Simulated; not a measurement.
Geometry relaxation of H2O

System: H2O.
Method: RKS PBE0-D4/def2-TZVP.

Figures and captions count atoms from 1; the log counts them from 0 in places.

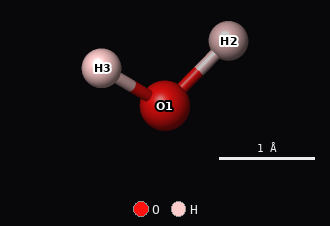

The structure as given in the input (ball-and-stick view, seen at a tilt; atoms are numbered from 1 in the order of the input). Bond lengths as drawn: H–O 0.96 Å.

Input
```yaml
crystal:
  periodic: [false, false, false]
  atoms:
    - {symbol: O, position_ang: [-0.055265, -2.840319, -0.488632]}
    - {symbol: H, position_ang: [-0.888502, -2.361623, -0.460618]}
    - {symbol: H, position_ang: [0.272939, -2.810500, 0.413323]}
basis:
  gaussian: {orbitals: def2-TZVP}
hamiltonian: {xc: pbe0, dispersion: d4}
relax: {f_tol: 0.005, max_steps: 200}
```

Run on 4 threads of Arm Neoverse V1, 23 GiB of memory available, shared host.

Launch command:
```bash
dft run in.yaml --threads 4 --pin off --events-out ev --progress --plain --max-ram 9574MiB
```

What the program printed
```
Functional definition: PBE0
  name "PBE0"
  cite "Adamo & Barone, J. Chem. Phys. 110, 6158 (1999) doi:10.1063/1.478522"
  cite "Perdew, Burke & Ernzerhof, Phys. Rev. Lett. 77, 3865 (1996) doi:10.1103/PhysRevLett.77.3865"
  parent pbe
  parameter a = 0.25
  parameter kappa = 0.804
  parameter beta = 0.06672455060314922
  exchange = (1 - a)*pbe_x(kappa = kappa, mu = beta*pi^2/3) + a*exact_x
  correlation = pbe_c(beta = beta)
239 factors; their error is unknown
mean field evaluation 1: about -2074.4255 eV, gradient 5.0e1 eV
mean field evaluation 2: about -2069.6151 eV, gradient 7.2e1 eV
mean field evaluation 4: about -2078.3293 eV, gradient 1.6e-1 eV
mean field evaluation 8: about -2078.3328 eV, gradient 2.6e-1 eV
mean field -2078.33290856 eV, -76.3773256449 hartree, gradient 1.3e-5 eV, S^2 0.000000; 0 other end points of the search recorded, 0 dependent functions left out
the calculation of the forces begins
reference -2078.33292261 eV, -76.3773261612 hartree; 5, 5 occupied and 38, 38 virtual orbitals, 239 factors
relax step   1: F+E_penalty+E_count = -2078.33717034 eV  Δ(F+E_penalty+E_count) = +0.000e0 eV  max|allowed force component| = 8.073e-2 eV/Å  Δτ_max = 0.0000 Å  (22 SCF iters, accepted)
these checks for a lower state are left out or cut short: starts, cluster_reference, orbital_swaps, neighbouring_geometries, increment
239 factors; their error is unknown
mean field evaluation 16: about -2078.3294 eV, gradient 2.7e-1 eV
mean field -2078.33303303 eV, -76.3773302192 hartree, gradient 1.2e-5 eV, S^2 0.000000; 0 other end points of the search recorded, 0 dependent functions left out
the calculation of the forces begins
reference -2078.33304706 eV, -76.3773307346 hartree; 5, 5 occupied and 38, 38 virtual orbitals, 239 factors
relax step   2: F+E_penalty+E_count = -2078.33729156 eV  Δ(F+E_penalty+E_count) = -1.212e-4 eV  max|allowed force component| = 3.137e-2 eV/Å  Δτ_max = 0.0010 Å  (27 SCF iters, accepted)
these checks for a lower state are left out or cut short: starts, cluster_reference, orbital_swaps, neighbouring_geometries, increment
239 factors; their error is unknown
mean field -2078.33307611 eV, -76.3773318024 hartree, gradient 1.2e-5 eV, S^2 0.000000; 0 other end points of the search recorded, 0 dependent functions left out
the calculation of the forces begins
reference -2078.33309012 eV, -76.3773323171 hartree; 5, 5 occupied and 38, 38 virtual orbitals, 239 factors
relax step   3: F+E_penalty+E_count = -2078.33733201 eV  Δ(F+E_penalty+E_count) = -4.045e-5 eV  max|allowed force component| = 3.629e-3 eV/Å  Δτ_max = 0.0011 Å  (27 SCF iters, accepted)
239 factors; their error is unknown
mean field evaluation 32: about -2078.3295 eV, gradient 2.5e-1 eV
```

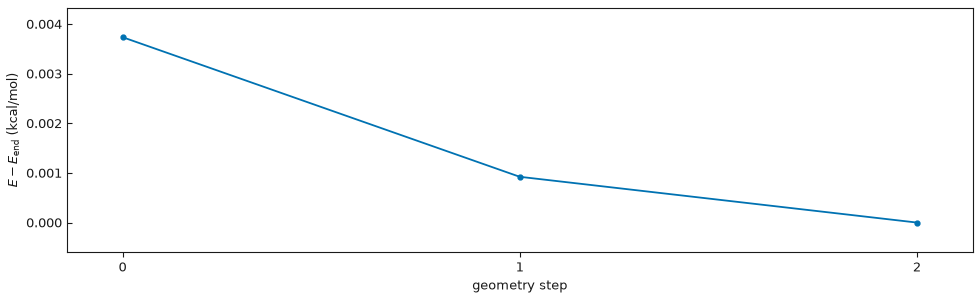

Progress of the relaxation, step by step (the first geometry is step 0 here and step 1 in the log). Over 2 geometry steps the energy falls by next to nothing (0.0 kcal/mol). Largest force component: 0.081 eV/Å at the start, 0.0036 eV/Å at the end. The atoms keep their places after the best rigid fit (all moves are under 0.005 Å).

```
mean field -2078.33307611 eV, -76.3773318024 hartree, gradient 1.2e-5 eV, S^2 0.000000; 1 other end points of the search recorded, 0 dependent functions left out
the calculation of the forces begins
reference -2078.33309012 eV, -76.3773323171 hartree; 5, 5 occupied and 38, 38 virtual orbitals, 239 factors
Total energy: -2078.33734602 eV, -76.3774887186 hartree
Atom 0 at    -0.056457    -2.839310    -0.487235 Å, force     0.001689    -0.000420     0.002243 eV/Å
Atom 1 at    -0.888431    -2.361966    -0.461885 Å, force    -0.003629     0.001563    -0.002061 eV/Å
Atom 2 at     0.274060    -2.811166     0.413193 Å, force     0.001939    -0.001142    -0.000182 eV/Å
Dipole moment:    -0.184893     0.186374     0.341325 e Å
```

Trajectory as extended XYZ (Å, eV, eV/Å), 3 frames, from step=1 to step=3
```
3
Properties=species:S:1:pos:R:3:forces:R:3 step=1 energy=-2078.33717
O    -0.0553   -2.8403   -0.4886   -0.0807   0.0596   0.0578
H    -0.8885   -2.3616   -0.4606    0.0693  -0.0457  -0.0269
H     0.2729   -2.8105    0.4133    0.0115  -0.0139  -0.0309
3
Properties=species:S:1:pos:R:3:forces:R:3 step=2 energy=-2078.33729
O    -0.0559   -2.8398   -0.4881   -0.0275   0.0231   0.0314
H    -0.8882   -2.3619   -0.4610    0.0174  -0.0140  -0.0171
H     0.2733   -2.8107    0.4132    0.0101  -0.0091  -0.0143
3
Properties=species:S:1:pos:R:3:forces:R:3 step=3 energy=-2078.33733
O    -0.0565   -2.8393   -0.4872    0.0017  -0.0004   0.0022
H    -0.8884   -2.3620   -0.4619   -0.0036   0.0016  -0.0021
H     0.2741   -2.8112    0.4132    0.0019  -0.0011  -0.0002
```

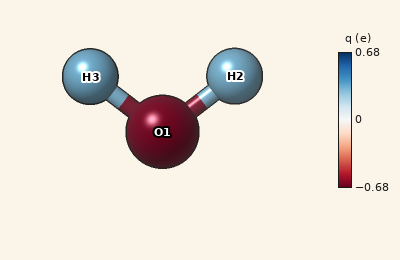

Mulliken charges, as the colour of each atom (ball-and-stick view, seen on its broad side; atoms are numbered from 1 in the order of the input). By element: O −0.65 and H +0.32 e.

Summary

```tsv
quantity	value
outcome	converged
total energy	−2078.3373 eV
mean-field energy	−2078.3331 eV
dispersion energy	−0.0043 eV
SCF solution under orbital rotations	stable
largest force (length of the vector) at the end	0.004 eV/Å
dipole moment	2.07 D
wall time	0.6 s (CPU time 1.6 s)
peak memory	0.52 GiB
```
